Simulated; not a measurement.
## Run report: BaS, single-point calculation

The run: single-point calculation of BaS (2 atoms in the cell). Method and program: DFT, PBE, plane waves, PAW, no spin polarisation.

The structure derives from an entry of the Crystallography Open Database. Figures and captions count atoms from 1; the log counts them from 0 in places.

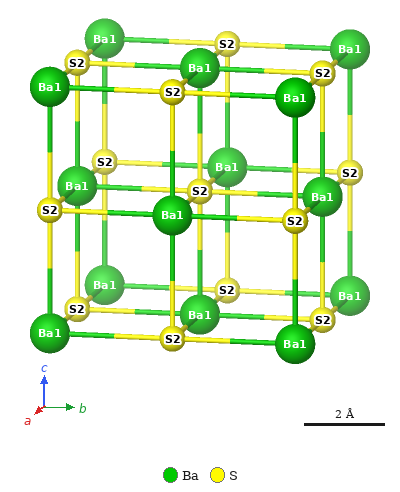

Figure 1. The input geometry (ball-and-stick view of the cell 4 times as large as that of the calculation, set on its symmetry axes, seen slightly off an axis; atoms are numbered from 1 in the order of the input).

The input:
```yaml
crystal:
  lattice:
    - [0.0, 3.1487744183, 3.1487744183]
    - [3.1487744183, 0.0, 3.1487744183]
    - [3.1487744183, 3.1487744183, 0.0]
  atoms:
    - { symbol: Ba, position: [0.0, 0.0, 0.0] }
    - { symbol: S, position: [0.5, 0.5, 0.5] }
basis:
  ecutwfc: 420
kpoints:
  mp_grid: { grid: [8, 8, 8] }
hamiltonian:
  xc: pbe
scf:
  occupations: { method: gaussian, width: 0.02 }
  initial_density: { chi_scale: 0.0 }
output:
  forces: true
  eigenvalues: true
  stress: true
```

Hardware: 1 thread of AMD EPYC (Zen 3), 24 GiB of memory available, shared host.

Launched with:
```bash
dft run input.yaml --threads 1 --pin off --max-ram 2560MiB --backend cpu --events-out ev --progress --plain --runs-dir out
```

Output:
```
Engine: dft, x86_64-unknown-linux-gnu
Pseudopotentials: kind: paw
Pseudopotential: Ba, paw, valence charge 10, recommended cutoff 420 eV (normal), Ba.paw
Pseudopotential: S, paw, valence charge 6, recommended cutoff 420 eV (normal), S.paw
Functional definition: PBE
  parameter kappa = 0.804
  parameter beta = 0.06672455060314922
  exchange = pbe_x(kappa = kappa, mu = beta*pi^2/3)
  correlation = pbe_c(beta = beta)
Crystal: 2 atoms, lattice volume = 62.439 Å³
Basis set: ecut = 420 eV, 1243 PW (Γ), exchange–correlation on 60×60×60 points (8 copies of the dense FFT grid, shifted against one another)
Bands: 12, of which v1, the nominal top of the filled ones, is band 8 counted from 1 (7 counted from 0)
Symmetry: 48 space group operations
Space group: Fm-3m (ITA 225), of the structure as read, at distance tolerance 4.0e-5 Å
k-points: 29 of 512
Non-local potential: Ba, projectors of the file, l = 0: 3, l = 1: 2, l = 2: 2, l = 3: 2
Non-local potential: S, projectors of the file, l = 0: 2, l = 1: 2, l = 2: 2
PAW form: soft (Blöchl's): semilocal exchange-correlation on the pseudo side does not see the compensation charge
PAW one-centre angular grid: Ba, 194 points (default); XC on 64 Gauss nodes
PAW one-centre angular grid: S, 110 points (default); XC on 64 Gauss nodes
Initial density: superposition of atomic densities (chi_scale 0, normalization cell)
Initial wavefunctions: pseudopotential atomic-orbital guess
Functional: x = pbe(κ = 0.804, μ = 0.2195149727645171), c = pbe(β = 0.06672455060314922)
SCF iter   1: F=—  HF=-6856.250635 eV  |F-HF|=—  |Δ(HF+E_count)|=         —  Δρ=3.43e-2  dr2=1.76e0  ethr=3.10e-3  ⟨swp⟩=8.3  Hψ=2751  notcnv=0
preconditioner: auto → none  [insulator: Δε(μ)=3.072 eV  Ē_g=12.332 eV  σ=0.020 eV  W_gap=1.00  n_scr=14 (ndim 8)  ℏωp=17.6 eV  f_vac=0.000  D(μ)=0.00/eV (n_scr^D=0)  ε∞_Penn≈3.0]
SCF iter   2: F=—  HF=-6855.866504 eV  |F-HF|=—  |Δ(HF+E_count)|=   3.84e-1  Δρ=1.78e-2  dr2=2.44e-1  ethr=3.10e-3  ⟨swp⟩=3.1  Hψ=928  notcnv=0
SCF iter   3: F=—  HF=-6855.816700 eV  |F-HF|=—  |Δ(HF+E_count)|=   4.98e-2  Δρ=6.62e-3  dr2=3.23e-2  ethr=1.53e-3  ⟨swp⟩=2.8  Hψ=615  notcnv=0
SCF iter   4: F=—  HF=-6855.829041 eV  |F-HF|=—  |Δ(HF+E_count)|=   1.23e-2  Δρ=6.41e-4  dr2=3.64e-4  ethr=2.02e-4  ⟨swp⟩=3.1  Hψ=645  notcnv=0
SCF iter   5: F=—  HF=-6855.829500 eV  |F-HF|=—  |Δ(HF+E_count)|=   4.59e-4  Δρ=1.64e-4  dr2=1.25e-5  ethr=2.27e-6  ⟨swp⟩=2.4  Hψ=663  notcnv=0
SCF iter   6: F=—  HF=-6855.829498 eV  |F-HF|=—  |Δ(HF+E_count)|=   2.17e-6  Δρ=3.52e-5  dr2=5.06e-7  ethr=7.83e-8  ⟨swp⟩=2.0  Hψ=552  notcnv=0
SCF iter   7: F=-6855.829498 eV  HF=-6855.829498 eV  |F-HF|=1.04e-9  |Δ(HF+E_count)|=   9.94e-8  Δρ=4.32e-6  dr2=7.69e-9  ethr=6.25e-10  ⟨swp⟩=7.0  Hψ=2105  notcnv=0
SCF 1 converged in 7 iterations: F = -6855.829498 eV  dr2 = 7.69e-9
  greatest PAW one-centre occupation: 0.955 electrons in one spin orbital (limit 2), on the Ba atom at site 0 (counted from 0), in its partial waves of l = 0
SCF converged after 7 iterations
Free energy (F): -6855.829498 eV
Harris-Foulkes:  -6855.829498 eV  (|F-HF|=1.04e-9)
Internal energy: -6855.829498 eV  (E = F + TS)
E sigma→0 (E₀):  -6855.829498 eV
Fermi energy:    7.269665 eV
--- Per-component energies (eV) ---
  E_band       = -43.565026
  E_kinetic    = 277.823651
  E_local      = -386.156857  (includes V_loc(G=0)·N_el)
  E_nonlocal   = 85.365997
  E_hartree    = 122.928086
  E_xc         = -267.213869
  E_vxc        = -225.675324  (∫ρ·V_xc dr)
  E_paw        = -5826.194557  (= ΣΔE_a)
  E_vpaw       = -40.777976  (= ΣTr[D̂ρ^β])
  E_aug_tail   = 0.000000  (compensation charges beyond the density's cutoff)
  E_ewald      = -862.381950
  E_smearing   = -0.000000  (= −TS)
  E_closure    = -0.000000  (closes the sum)
  Σ components = -6855.829498   (vs F -6855.829498, Δ=0.00e0)
--- Forces (eV/Å), atoms counted from 1 ---
  atom   1  Ba    -0.00000000     0.00000000    -0.00000000
  atom   2  S      0.00000000     0.00000000     0.00000000
  max |Σ_I F_I| component: 5.00e-30 eV/Å
--- Stress (GPa, compression-positive) ---
        2.956014      -0.000000       0.000000
       -0.000000       2.956014       0.000000
       -0.000000       0.000000       2.956014
  P = ⅓ Tr σ = 2.9560 GPa (29.560 kbar)
--- Band table (eV; the first three rows and the last of 29) ---
  k-point 0: bands = ["-19.5950", "-4.6508", "-4.6508", "-4.6508", "-4.1467", "6.2006", "6.2006", "6.2006", "10.1127", "10.1772", "10.1772", "10.1772"]
  k-point 1: bands = ["-19.5869", "-5.0646", "-4.6572", "-4.6572", "-3.7211", "5.7990", "5.9917", "5.9917", "10.1643", "10.4078", "10.4078", "10.7067"]
  k-point 2: bands = ["-19.5672", "-5.5596", "-4.6723", "-4.6723", "-3.1955", "5.0597", "5.5752", "5.5752", "10.3583", "11.0583", "11.0583", "11.9343"]
  k-point 28: bands = ["-19.5222", "-5.3363", "-5.0528", "-5.0528", "-3.3736", "5.0804", "5.8122", "5.8122", "10.5326", "10.5326", "12.7890", "13.3130"]
```

Key numbers:

| quantity | value |
| --- | --- |
| outcome | converged |
| space group (tolerance 0.01 Å) | Fm-3m (225) |
| electrons treated | 16 |
| free energy | −6855.8295 eV |
| Fermi energy | 7.270 eV |
| gap on the k-point mesh | 2.14 eV |
| pressure | 2.96 GPa |
| largest force (length of the vector) | under 0.001 eV/Å |
| wall time | 1.4 s |
| peak memory | 0.36 GiB |

Remarks:

Settings chosen away from the usual ones: scf.initial_density.chi_scale set to 0.0.
